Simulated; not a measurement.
System: Sr2NiWO6, space group I4/m.

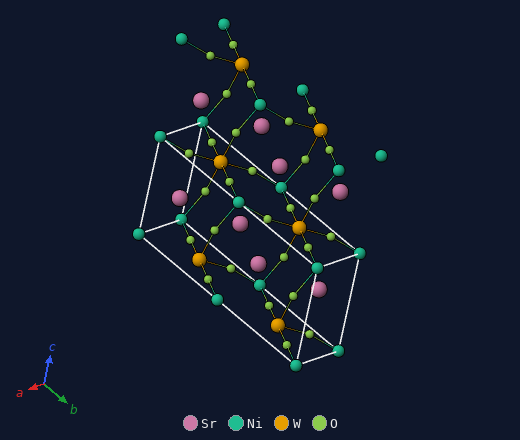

The structure (strontium pink, nickel teal, tungsten orange, oxygen green). Bonds to atoms that aren't drawn are left out. 1×1×2 cells are drawn. Some periodic images of atoms are drawn too.

Symmetry: I4/m, No. 87, tetragonal system. The conventional cell has a = 5.557 Å, b = 5.557 Å, c = 7.913 Å, α = 90.00°, β = 90.00°, γ = 90.00°. Nearest to Sr lie 12 O at 2.62 to 2.97 Å. Ni has 6 O at 2.02 to 2.04 Å nearest. W has 6 O at 1.92 to 1.94 Å nearest. O has 1 W at 1.92 Å and 1 Ni at 2.04 Å and 4 Sr at 2.62 to 2.97 Å nearest. Nearest to O lie 1 W at 1.92 Å and 1 Ni at 2.04 Å and 4 Sr at 2.62 to 2.97 Å. O has 1 W at 1.94 Å and 1 Ni at 2.02 Å and 4 Sr at 2.78 Å nearest. Farther neighbours and most contacts between anions are not listed.

```xyz
20
Lattice="-2.7786 2.7786 3.9566 5.5571 -5.5571 7.9131 2.7786 2.7786 -3.9566" Properties=species:S:1:pos:R:3 pbc="T T T"
Sr    0.0000    2.7786    1.9783
Sr    2.7786    0.0000    5.9348
Sr    2.7786    0.0000    1.9783
Sr    5.5571   -2.7786    5.9348
Ni    0.0000    0.0000    0.0000
Ni    2.7786   -2.7786    3.9566
W     0.0000    0.0000    3.9566
W     2.7786   -2.7786    7.9131
O     1.6060    1.2615    0.0000
O     4.3846   -1.5171    3.9566
O     1.5171   -1.1725    3.9565
O     4.2956   -3.9511    7.9131
O     1.1725    1.5171    3.9566
O     3.9511   -1.2615    7.9131
O     1.2615    3.9511    0.0000
O     4.0400    1.1725    3.9566
O     0.0000    0.0000    2.0178
O     2.7785   -2.7785    5.9744
O     0.0000    0.0000    5.8953
O     2.7786   -2.7786    9.8518
```

Computed with an electronic-structure code: PBE with U = 6 eV on Ni d; plane-wave spin-polarised DFT, collinear, default PAW files, self-consistent single point. Settings: cutoff 420 eV, 6×3×6 k-mesh, Fermi-Dirac occupations, smearing width 0.1 eV, search for lower states off, initial order antiferro q=(0,1/2,0) +-, supercell matrix ([1, 0, 0], [0, 2, 0], [0, 0, 1]), start orbitals matrices of the lowest run so far, starting moments on Ni, summing to 0 μB. Functional: PBE with U = 6 eV on Ni d. The cell is a database entry; whether it is the phase that this substance takes at low temperature was not checked, so the results belong to this structure alone. The program's own search for lower states was off in the run that this rests on.

Question: What does the calculation give for the site moment?

Opposed moments of equal size cancel, so the cell has no net moment. Symmetry leaves 6 kinds of site among the 20 atoms, and equivalent atoms carry values of equal size. Of the site moment by atom, the largest in size is -1.70 μB, on Ni6.

Site moment by atom:

```
atom  site moment (μB)
 Sr1              0.00
 Sr2              0.00
 Sr3              0.00
 Sr4              0.00
 Ni5              1.70
 Ni6             -1.70
  W7              0.00
  W8              0.00
  O9              0.03
 O10             -0.03
 O11             -0.03
 O12              0.03
 O13             -0.03
 O14              0.03
 O15              0.03
 O16             -0.03
 O17              0.03
 O18             -0.03
 O19             -0.03
 O20              0.03
```

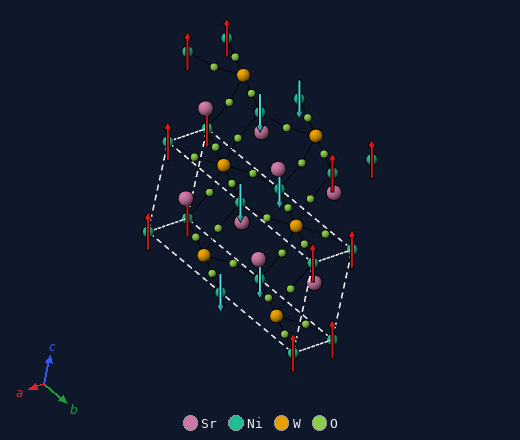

Site moment as arrows, the longest 1.70 μB. Up and down stand for the sign. Arrows give size and sign along the axis of quantisation, drawn up and down the page. The two directions have two colours.

Run time: 68 s on 4 threads of Arm Neoverse V2, shared host (SCF, PBE+U, spin-polarised, Sr2NiWO6, 20 atoms, k-mesh 6×3×6, cutoff 420 eV).

[Logs and program files are shortened in this print: banners, set-up blocks, solver, clock and traceback lines can be left out without a mark of their own.]

[Logs are printed without paths, hosts, clocks, repeated set-up lines and the standing remarks that a program may print on its own settings, such as how far it seeks lower states.]

[Hosts, paths, dates, database ids (printed as entryN), source tags and the programs' standing remarks are cut or masked in the printed files.]

[Where a cell is said to come from a database of computed structures, the database is the Materials Project.]
